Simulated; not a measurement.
Single-point calculation of CH$_{4}$AlS (charge −1)

CH$_{4}$AlS, charge −1, computed with RKS PBE-D4/def2-TZVPPD.

The geometry comes from this level: PBE0-D4/def2-TZVPD.

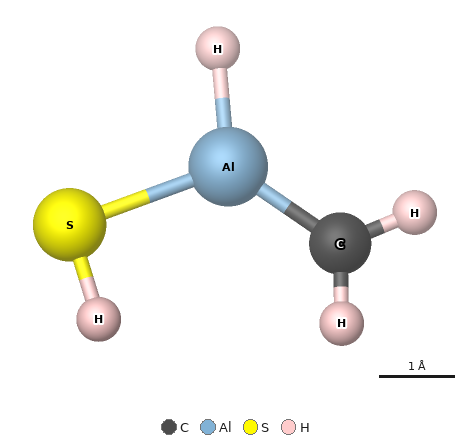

**Figure 1.** The structure as given in the input (ball-and-stick view, seen at an oblique angle). Sticks mark near contacts. Bond lengths as drawn: Al–C 1.83 Å, Al–H 1.61 Å, Al–S 2.28 Å, C–H 1.09 Å and H–S 1.34 Å.

**Input file**
```yaml
crystal:
  periodic: [false, false, false]
  atoms:
    - {symbol: C, position_ang: [-0.791310, 0.533741, -0.918230]}
    - {symbol: Al, position_ang: [-0.180498, 0.047604, 0.732147]}
    - {symbol: S, position_ang: [1.751596, -1.108438, 1.110866]}
    - {symbol: H, position_ang: [-1.723044, 1.086418, -1.052675]}
    - {symbol: H, position_ang: [-0.293322, 0.319614, -1.864821]}
    - {symbol: H, position_ang: [-0.832966, 0.313724, 2.184239]}
    - {symbol: H, position_ang: [2.069544, -1.192661, -0.191526]}
basis:
  gaussian: {orbitals: "def2-TZVPPD.json"}
total_charge: -1
hamiltonian: {xc: pbe, dispersion: d4}
```

Command:
```bash
dft run in.yaml --threads 2 --pin off --events-out ev --progress --plain --max-ram 4352MiB
```

**Log**
```
Functional definition: PBE
  name "PBE"
  cite "Perdew, Burke & Ernzerhof, Phys. Rev. Lett. 77, 3865 (1996) doi:10.1103/PhysRevLett.77.3865"
  parent pbe
  parameter kappa = 0.804
  parameter beta = 0.06672455060314922
  exchange = pbe_x(kappa = kappa, mu = beta*pi^2/3)
  correlation = pbe_c(beta = beta)
1029 factors; their error is unknown
mean field evaluation 1: about -18516.8535 eV, gradient 6.0e1 eV
mean field evaluation 2: about -18444.0097 eV, gradient 1.2e2 eV
mean field evaluation 4: about -18525.7628 eV, gradient 1.8e1 eV
mean field evaluation 8: about -18526.6652 eV, gradient 1.2e-1 eV
mean field evaluation 16: about -18526.6447 eV, gradient 2.8e-4 eV
mean field -18526.64467012 eV, -680.8416338159 hartree, gradient 2.3e-5 eV, S^2 0.000000; 0 other end points of the search recorded, 0 dependent functions left out
reference -18526.64472889 eV, -680.8416359760 hartree; 20, 20 occupied and 184, 184 virtual orbitals, 1029 factors
Total energy: -18526.79209930 eV, -680.8470517385 hartree
```

**Summary**

```json
{"quantity": "outcome", "value": "converged"}
{"quantity": "total energy", "value": "−18526.7921 eV"}
{"quantity": "mean-field energy", "value": "−18526.6447 eV"}
{"quantity": "dispersion energy", "value": "−0.1474 eV"}
{"quantity": "SCF solution under orbital rotations", "value": "stable"}
{"quantity": "hardware", "value": "2 threads of Arm Neoverse V2, 23 GiB of memory available, shared host"}
{"quantity": "wall time", "value": "2.3 s (CPU time 4.3 s)"}
{"quantity": "peak memory", "value": "0.22 GiB"}
```
